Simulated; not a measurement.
# Magnetic order in a calculation of GdAlNi₄

GdAlNi₄ (space group Cmmm, No. 65). Collinear spins, PBEsol+U. Red arrows stand for moments up, blue ones for moments down; the arrows' direction in space is only a way to draw them. Other atoms are drawn small. Thin lines mark a cell that repeats in the calculation.

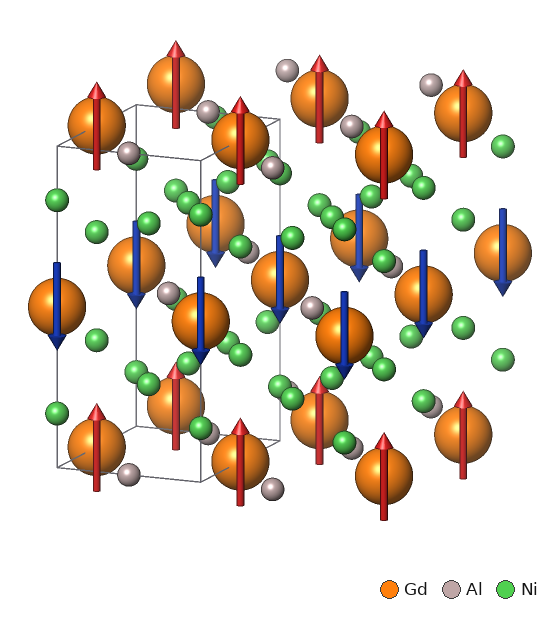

The Gd atoms carry 7.02 μB each, as the program attributes them to the atoms. Counted once each, as many moments point up as down, so the order is antiferromagnetic; the picture shows some atoms more than once. Seen from any one Gd atom, both Gd at 3.99 Å are parallel; all four Gd at 4.88 Å are antiparallel; both Gd at 5.00 Å are parallel. Whether this order is the lowest in energy takes runs of other orders to tell.

Run time: 2.7 min on 4 threads of Arm Neoverse V2, shared host (SCF, PBEsol+U, spin-polarised, GdAlNi4, 12 atoms, k-mesh 5×10×12, cutoff 420 eV).
